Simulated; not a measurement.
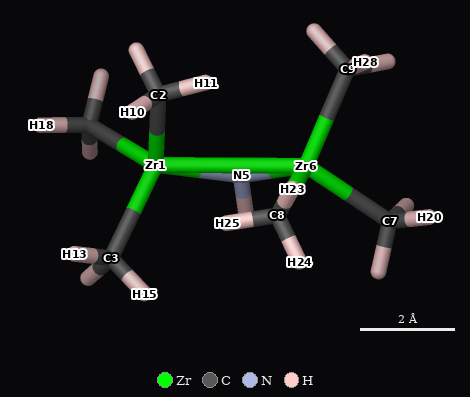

Fig. 1: The input geometry (stick view, seen at a tilt; atoms are numbered from 1 in the order of the input). Sticks mark near contacts.

# Geometry relaxation, with input and output: C$_{6}$H$_{19}$NZr$_{2}$ (part 1 of 2)

The run: geometry relaxation of C$_{6}$H$_{19}$NZr$_{2}$ ([(Me)3Zr]2NH). Method and program: RKS PBE-D4/def2-SVP.

The geometry: GFN2-xTB start. Figures and captions count atoms from 1; the log counts them from 0 in places.

### Input file
```yaml
crystal:
  periodic: [false, false, false]
  atoms:
    - {symbol: Zr, position_ang: [-0.980950, 0.097850, -1.354300]}
    - {symbol: C, position_ang: [-2.193190, -1.127930, 0.150280]}
    - {symbol: C, position_ang: [-0.022060, -1.075040, -3.043820]}
    - {symbol: C, position_ang: [-2.479160, 1.378770, -2.465380]}
    - {symbol: N, position_ang: [0.354440, 1.350810, -0.444460]}
    - {symbol: Zr, position_ang: [1.009500, 0.375150, 1.237000]}
    - {symbol: C, position_ang: [3.082950, 1.183570, 1.650840]}
    - {symbol: C, position_ang: [1.390250, -1.843000, 0.845890]}
    - {symbol: C, position_ang: [-0.081290, 0.868440, 3.170230]}
    - {symbol: H, position_ang: [-2.284180, -2.180960, -0.173190]}
    - {symbol: H, position_ang: [-1.786520, -1.156480, 1.180630]}
    - {symbol: H, position_ang: [-3.222090, -0.733220, 0.235700]}
    - {symbol: H, position_ang: [-0.608890, -1.976150, -3.302500]}
    - {symbol: H, position_ang: [0.043730, -0.466920, -3.965250]}
    - {symbol: H, position_ang: [1.002950, -1.416590, -2.817000]}
    - {symbol: H, position_ang: [-3.130650, 1.934650, -1.768840]}
    - {symbol: H, position_ang: [-1.981950, 2.121350, -3.114230]}
    - {symbol: H, position_ang: [-3.132330, 0.767180, -3.111590]}
    - {symbol: H, position_ang: [1.065980, 1.812220, -1.041570]}
    - {symbol: H, position_ang: [3.506150, 0.764790, 2.579930]}
    - {symbol: H, position_ang: [3.780320, 0.937970, 0.830070]}
    - {symbol: H, position_ang: [3.074490, 2.282290, 1.761620]}
    - {symbol: H, position_ang: [1.103090, -2.452350, 1.722860]}
    - {symbol: H, position_ang: [2.461610, -2.041330, 0.661230]}
    - {symbol: H, position_ang: [0.844070, -2.270170, -0.017100]}
    - {symbol: H, position_ang: [0.348450, 1.755280, 3.670070]}
    - {symbol: H, position_ang: [-1.155710, 1.076520, 3.029660]}
    - {symbol: H, position_ang: [-0.009000, 0.033330, 3.893210]}
basis:
  gaussian: {orbitals: def2-SVP}
hamiltonian: {xc: pbe, dispersion: d4}
scf: {lower_state_search: "off"}
output: {orbitals: {seedname: orbitals}}
relax: {f_tol: 0.03, max_steps: 70}
```

Launched with:
```bash
dft run in.yaml --threads 4 --pin off --events-out ev --progress --plain --max-ram 6963MiB
```

### Output
```
Functional definition: PBE
  name "PBE"
  cite "Perdew, Burke & Ernzerhof, Phys. Rev. Lett. 77, 3865 (1996) doi:10.1103/PhysRevLett.77.3865"
  parent pbe
  parameter kappa = 0.804
  parameter beta = 0.06672455060314922
  exchange = pbe_x(kappa = kappa, mu = beta*pi^2/3)
  correlation = pbe_c(beta = beta)
these checks for a lower state are left out or cut short: stability, starts, cluster_reference, orbital_swaps, neighbouring_geometries, increment
2778 factors; their error is unknown
mean field evaluation 1: about -10512.5233 eV, gradient 1.5e2 eV
mean field evaluation 2: about -10255.3871 eV, gradient 3.1e2 eV
mean field evaluation 4: about -10564.6833 eV, gradient 3.3e1 eV
mean field evaluation 8: about -10567.4965 eV, gradient 8.5e-1 eV
mean field evaluation 16: about -10567.4071 eV, gradient 6.0e-3 eV
mean field -10567.40706257 eV, -388.3450467036 hartree, gradient 7.2e-6 eV, S^2 0.000000; 0 other end points of the search recorded, 0 dependent functions left out
the calculation of the forces begins
reference -10567.40718791 eV, -388.3450513098 hartree; 43, 43 occupied and 212, 212 virtual orbitals, 2778 factors
relax step   1: F+E_penalty+E_count = -10568.14051338 eV  Δ(F+E_penalty+E_count) = +0.000e0 eV  max|allowed force component| = 1.374e0 eV/Å  Δτ_max = 0.0000 Å  (24 SCF iters, accepted)
these checks for a lower state are left out or cut short: stability, starts, cluster_reference, orbital_swaps, neighbouring_geometries, increment
2778 factors; their error is unknown
mean field evaluation 32: about -10567.6343 eV, gradient 2.9e-1 eV
mean field -10567.63453218 eV, -388.3534060575 hartree, gradient 1.3e-6 eV, S^2 0.000000; 0 other end points of the search recorded, 0 dependent functions left out
[... from here on the field's lines of each further geometry are left out, up to the last ...]
relax step   2: F+E_penalty+E_count = -10568.37306049 eV  Δ(F+E_penalty+E_count) = -2.325e-1 eV  max|allowed force component| = 1.188e0 eV/Å  Δτ_max = 0.1905 Å  (27 SCF iters, accepted)
relax step   3: F+E_penalty+E_count = -10568.51199042 eV  Δ(F+E_penalty+E_count) = -1.389e-1 eV  max|allowed force component| = 5.811e-1 eV/Å  Δτ_max = 0.1951 Å  (21 SCF iters, accepted)
relax step   4: F+E_penalty+E_count = -10568.56082388 eV  Δ(F+E_penalty+E_count) = -4.883e-2 eV  max|allowed force component| = 2.257e-1 eV/Å  Δτ_max = 0.2000 Å  (21 SCF iters, accepted)
relax step   5: F+E_penalty+E_count = -10568.57243150 eV  Δ(F+E_penalty+E_count) = -1.161e-2 eV  max|allowed force component| = 1.973e-1 eV/Å  Δτ_max = 0.1016 Å  (20 SCF iters, accepted)
relax step   6: F+E_penalty+E_count = -10568.57893582 eV  Δ(F+E_penalty+E_count) = -6.504e-3 eV  max|allowed force component| = 2.139e-1 eV/Å  Δτ_max = 0.0959 Å  (21 SCF iters, accepted)
relax step   7: F+E_penalty+E_count = -10568.58133844 eV  Δ(F+E_penalty+E_count) = -2.403e-3 eV  max|allowed force component| = 1.335e-1 eV/Å  Δτ_max = 0.0318 Å  (22 SCF iters, accepted)
relax step   8: F+E_penalty+E_count = -10568.58329162 eV  Δ(F+E_penalty+E_count) = -1.953e-3 eV  max|allowed force component| = 2.103e-2 eV/Å  Δτ_max = 0.0556 Å  (22 SCF iters, accepted)
relax step   9: F+E_penalty+E_count = -10568.58434790 eV  Δ(F+E_penalty+E_count) = -1.056e-3 eV  max|allowed force component| = 7.388e-2 eV/Å  Δτ_max = 0.0913 Å  (21 SCF iters, accepted)
relax step  10: F+E_penalty+E_count = -10568.58513098 eV  Δ(F+E_penalty+E_count) = -7.831e-4 eV  max|allowed force component| = 4.655e-2 eV/Å  Δτ_max = 0.0284 Å  (22 SCF iters, accepted)
relax step  11: F+E_penalty+E_count = -10568.58607255 eV  Δ(F+E_penalty+E_count) = -9.416e-4 eV  max|allowed force component| = 3.463e-2 eV/Å  Δτ_max = 0.0728 Å  (21 SCF iters, accepted)
relax step  12: F+E_penalty+E_count = -10568.58634498 eV  Δ(F+E_penalty+E_count) = -2.724e-4 eV  max|allowed force component| = 8.560e-2 eV/Å  Δτ_max = 0.0696 Å  (21 SCF iters, accepted)
relax step  13: F+E_penalty+E_count = -10568.58718215 eV  Δ(F+E_penalty+E_count) = -8.372e-4 eV  max|allowed force component| = 3.913e-2 eV/Å  Δτ_max = 0.0132 Å  (23 SCF iters, accepted)
relax step  14: F+E_penalty+E_count = -10568.58766155 eV  Δ(F+E_penalty+E_count) = -4.794e-4 eV  max|allowed force component| = 6.734e-3 eV/Å  Δτ_max = 0.0290 Å  (22 SCF iters, accepted)
relax step  15: F+E_penalty+E_count = -10568.58815089 eV  Δ(F+E_penalty+E_count) = -4.893e-4 eV  max|allowed force component| = 5.351e-2 eV/Å  Δτ_max = 0.0744 Å  (21 SCF iters, accepted)
relax step  16: F+E_penalty+E_count = -10568.58853698 eV  Δ(F+E_penalty+E_count) = -3.861e-4 eV  max|allowed force component| = 4.466e-2 eV/Å  Δτ_max = 0.0317 Å  (21 SCF iters, accepted)
relax step  17: F+E_penalty+E_count = -10568.58908989 eV  Δ(F+E_penalty+E_count) = -5.529e-4 eV  max|allowed force component| = 3.183e-2 eV/Å  Δτ_max = 0.0476 Å  (21 SCF iters, accepted)
relax step  18: F+E_penalty+E_count = -10568.58926708 eV  Δ(F+E_penalty+E_count) = -1.772e-4 eV  max|allowed force component| = 7.167e-2 eV/Å  Δτ_max = 0.0570 Å  (21 SCF iters, accepted)
relax step  19: F+E_penalty+E_count = -10568.58973369 eV  Δ(F+E_penalty+E_count) = -4.666e-4 eV  max|allowed force component| = 3.038e-2 eV/Å  Δτ_max = 0.0146 Å  (23 SCF iters, accepted)
relax step  20: F+E_penalty+E_count = -10568.59008232 eV  Δ(F+E_penalty+E_count) = -3.486e-4 eV  max|allowed force component| = 1.424e-2 eV/Å  Δτ_max = 0.0297 Å  (22 SCF iters, accepted)
relax step  21: F+E_penalty+E_count = -10568.59053637 eV  Δ(F+E_penalty+E_count) = -4.540e-4 eV  max|allowed force component| = 6.476e-2 eV/Å  Δτ_max = 0.0792 Å  (21 SCF iters, accepted)
the calculation of the forces begins
reference -10567.85805418 eV, -388.3616203397 hartree; 43, 43 occupied and 212, 212 virtual orbitals, 2778 factors
relax step  22: F+E_penalty+E_count = -10568.59085258 eV  Δ(F+E_penalty+E_count) = -3.162e-4 eV  max|allowed force component| = 5.039e-2 eV/Å  Δτ_max = 0.0279 Å  (22 SCF iters, accepted)
these checks for a lower state are left out or cut short: stability, starts, cluster_reference, orbital_swaps, neighbouring_geometries, increment
2778 factors; their error is unknown
mean field -10567.85922978 eV, -388.3616635420 hartree, gradient 9.1e-7 eV, S^2 0.000000; 0 other end points of the search recorded, 0 dependent functions left out
the calculation of the forces begins
reference -10567.85935620 eV, -388.3616681881 hartree; 43, 43 occupied and 212, 212 virtual orbitals, 2778 factors
relax step  23: F+E_penalty+E_count = -10568.59142023 eV  Δ(F+E_penalty+E_count) = -5.676e-4 eV  max|allowed force component| = 2.870e-2 eV/Å  Δτ_max = 0.0532 Å  (21 SCF iters, accepted)
```

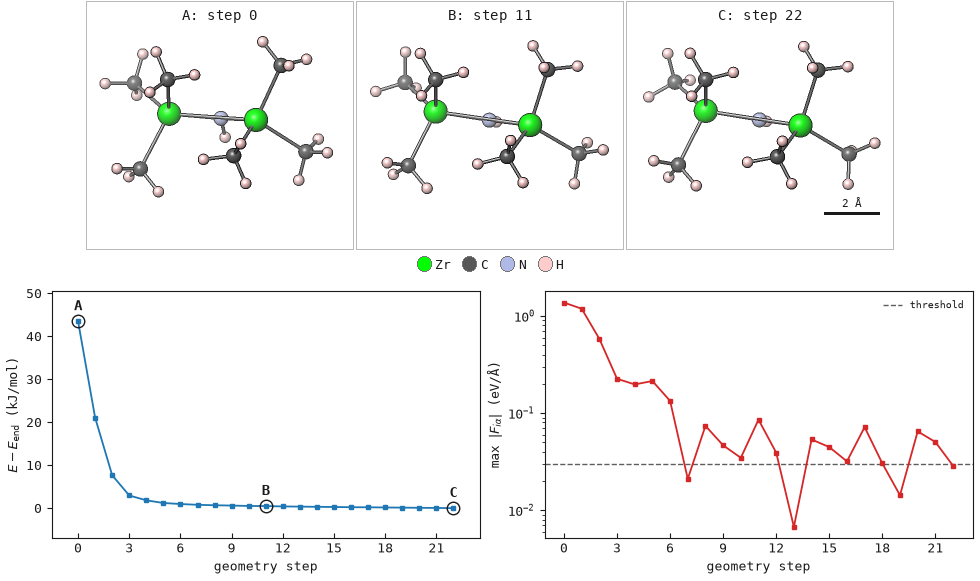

Fig. 2: Frames of the relaxation (ball-and-stick view, seen at a tilt) above the curves, on which the letters mark them (the first geometry is step 0 here and step 1 in the log).

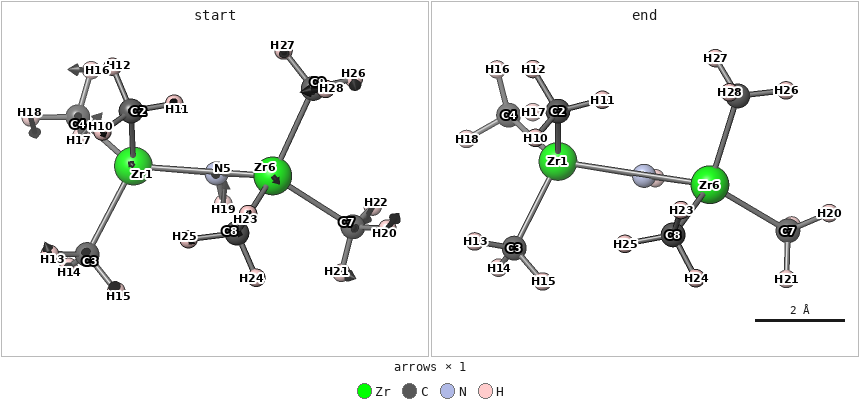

Fig. 3: Before (left) and after (right) the relaxation, at one scale (ball-and-stick view, seen at a tilt). The black arrows give the displacements, at true length. The energy falls by 43.5 kJ/mol in 22 geometry steps. The largest force component goes from 1.4 to 0.029 eV/Å. The atom that moves furthest after the best rigid fit is H18 (0.82 Å). By element the largest moves are H 0.82 Å, C 0.27 Å, Zr 0.26 Å, N 0.23 Å. Distances before and after: Zr1–Zr6 3.279 → 3.600 Å, Zr1–C2 2.288 → 2.227 Å, Zr6–C8 2.284 → 2.228 Å, Zr1–C3 2.269 → 2.234 Å. Among the angles that change: Zr1–N5–Zr6 106.4° → 123.5°, Zr1–Zr6–C9 113.5° → 102.6°, N5–Zr1–Zr6 36.9° → 28.3°. (Atoms are counted from 1 in the order of the input.)

```
Total energy: -10568.59154666 eV, -388.3885756911 hartree
Atom 0 at    -1.133644     0.142749    -1.420734 Å, force     0.001927     0.000596    -0.001016 eV/Å
Atom 1 at    -2.227519    -1.100943     0.068030 Å, force    -0.001821    -0.000349     0.001045 eV/Å
Atom 2 at    -0.199295    -1.228625    -2.916267 Å, force     0.012410    -0.014815    -0.017088 eV/Å
Atom 3 at    -2.483246     1.541252    -2.512691 Å, force    -0.000361    -0.003278    -0.000002 eV/Å
Atom 4 at     0.344390     1.122703    -0.406569 Å, force     0.000010     0.000235    -0.000657 eV/Å
Atom 5 at     1.266072     0.364339     1.253372 Å, force    -0.001372     0.001663     0.000486 eV/Å
Atom 6 at     3.240790     1.341370     1.602727 Å, force     0.018102     0.006800     0.003567 eV/Å
Atom 7 at     1.503137    -1.828219     0.937161 Å, force     0.001153    -0.000889    -0.001529 eV/Å
Atom 8 at    -0.028649     0.681677     3.044248 Å, force    -0.001537     0.001067    -0.000212 eV/Å
Atom 9 at    -2.128280    -2.175133    -0.214002 Å, force     0.000282     0.000569     0.000615 eV/Å
Atom 10 at    -1.866306    -1.000285     1.116115 Å, force     0.000267    -0.000911    -0.000831 eV/Å
Atom 11 at    -3.314001    -0.851420     0.068776 Å, force     0.001663    -0.000679     0.000126 eV/Å
Atom 12 at    -0.919538    -2.040788    -3.176553 Å, force     0.019939     0.020833     0.003777 eV/Å
Atom 13 at     0.033176    -0.680742    -3.859656 Å, force    -0.004464    -0.016777     0.025181 eV/Å
Atom 14 at     0.741930    -1.712322    -2.573144 Å, force    -0.028699     0.010191    -0.011154 eV/Å
Atom 15 at    -3.496303     1.560948    -2.048716 Å, force    -0.001304     0.001240     0.000038 eV/Å
Atom 16 at    -2.114844     2.590613    -2.553257 Å, force    -0.000671     0.000053    -0.000076 eV/Å
Atom 17 at    -2.605372     1.192695    -3.565006 Å, force     0.000734     0.000740     0.001513 eV/Å
Atom 18 at     0.635933     2.058717    -0.739202 Å, force     0.001464     0.003269    -0.000637 eV/Å
Atom 19 at     3.440018     1.417850     2.697545 Å, force    -0.004052    -0.000126    -0.021492 eV/Å
Atom 20 at     4.068927     0.746318     1.152493 Å, force    -0.014126     0.011551     0.011225 eV/Å
Atom 21 at     3.304536     2.371823     1.184601 Å, force     0.000328    -0.019687     0.006692 eV/Å
Atom 22 at     1.072103    -2.381708     1.803211 Å, force     0.000833     0.000167    -0.001940 eV/Å
Atom 23 at     2.586108    -2.086835     0.877037 Å, force    -0.002832     0.000206    -0.001033 eV/Å
Atom 24 at     1.017291    -2.223683     0.017598 Å, force     0.001337     0.000906     0.003925 eV/Å
Atom 25 at     0.542310     1.237078     3.825047 Å, force    -0.000336    -0.001521    -0.001610 eV/Å
Atom 26 at    -0.968115     1.243447     2.853425 Å, force     0.001418    -0.000484     0.000130 eV/Å
Atom 27 at    -0.311600    -0.302847     3.484401 Å, force    -0.000291    -0.000571     0.000955 eV/Å
Dipole moment:     0.045973     0.176274    -0.050224 e Å
Checks for a lower state left out: stability, starts, cluster_reference, orbital_swaps, neighbouring_geometries, increment
```

### Trajectory as extended XYZ (Å, eV, eV/Å), 8 of the 23 frames kept, from step=1 to step=23
```
28
Properties=species:S:1:pos:R:3:forces:R:3 step=1 energy=-10568.14051
Zr   -0.9809    0.0979   -1.3543   -1.0878  -0.0857  -1.0388
C    -2.1932   -1.1279    0.1503    0.6255   0.4057  -0.2532
C    -0.0221   -1.0750   -3.0438   -0.1741   0.2426   0.4936
C    -2.4792    1.3788   -2.4654    0.4981  -0.2049   0.3136
N     0.3544    1.3508   -0.4445   -0.0856  -0.7865   0.0571
Zr    1.0095    0.3751    1.2370    1.3737   0.3738   1.1341
C     3.0829    1.1836    1.6508   -0.5861  -0.1815  -0.2287
C     1.3902   -1.8430    0.8459   -0.4234   0.5880  -0.0949
C    -0.0813    0.8684    3.1702    0.0406  -0.2994  -0.6118
H    -2.2842   -2.1810   -0.1732    0.0838  -0.2840  -0.1431
H    -1.7865   -1.1565    1.1806    0.0602  -0.0298   0.2521
H    -3.2221   -0.7332    0.2357   -0.2282   0.2273  -0.0390
H    -0.6089   -1.9762   -3.3025   -0.1955  -0.2147   0.0021
H     0.0437   -0.4669   -3.9653   -0.0295   0.2184  -0.1733
H     1.0030   -1.4166   -2.8170    0.2833  -0.0899   0.1021
H    -3.1307    1.9346   -1.7688   -0.1416   0.1404   0.2273
H    -1.9820    2.1214   -3.1142    0.1482   0.1833  -0.1387
H    -3.1323    0.7672   -3.1116   -0.1340  -0.2815  -0.1517
H     1.0660    1.8122   -1.0416   -0.0890   0.1364   0.1039
H     3.5061    0.7648    2.5799    0.0258  -0.1852   0.2714
H     3.7803    0.9380    0.8301    0.1399  -0.0957  -0.2287
H     3.0745    2.2823    1.7616   -0.0799   0.2773   0.0208
H     1.1031   -2.4524    1.7229   -0.1439  -0.0883   0.2733
H     2.4616   -2.0413    0.6612    0.3066   0.1071  -0.0568
H     0.8441   -2.2702   -0.0171   -0.1083  -0.1320  -0.1879
H     0.3484    1.7553    3.6701    0.2103   0.2449   0.0079
H    -1.1557    1.0765    3.0297   -0.3259   0.0614  -0.0327
H    -0.0090    0.0333    3.8932    0.0368  -0.2477   0.1197
```

The PBE-D4/def2-SVP relaxation behind this (28 atoms in its input) took 1.7 min of wall time on 4 threads of Arm Neoverse V2. The host was shared, so the time is rough. The program was a development build.
